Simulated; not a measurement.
# Relaxation around Pb on the B site in BP

Pb on the B site in BP, a crystal with space group F4̄3m: neutral, in a supercell of 54 atoms whose total spin moment was set to 1 μB. The atoms were relaxed with r²SCAN.

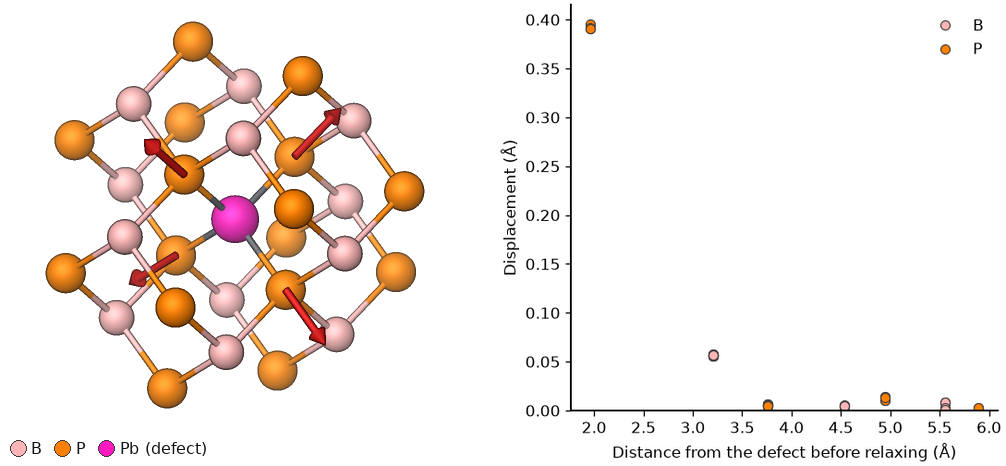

Left: the surroundings of the defect before relaxing, with arrows 4 times as long as the displacements. Right: how far each other atom moves.

The nearest neighbours of the Pb atom are four P. Their distance from it grows from 1.96 to 2.36 Å on average. The largest displacement of another atom is 0.40 Å; beyond 4.8 Å, half the shortest distance between a defect and its periodic image, no atom moves by more than 0.02 Å.

Cost of the run (relaxation of atoms, r2SCAN, spin-polarised, B26P27Pb, 54 atoms, k-mesh 2×2×2, cutoff 500 eV): 3.2 min of wall time on 4 threads of Intel Xeon Platinum 8559C (Emerald Rapids), shared host.
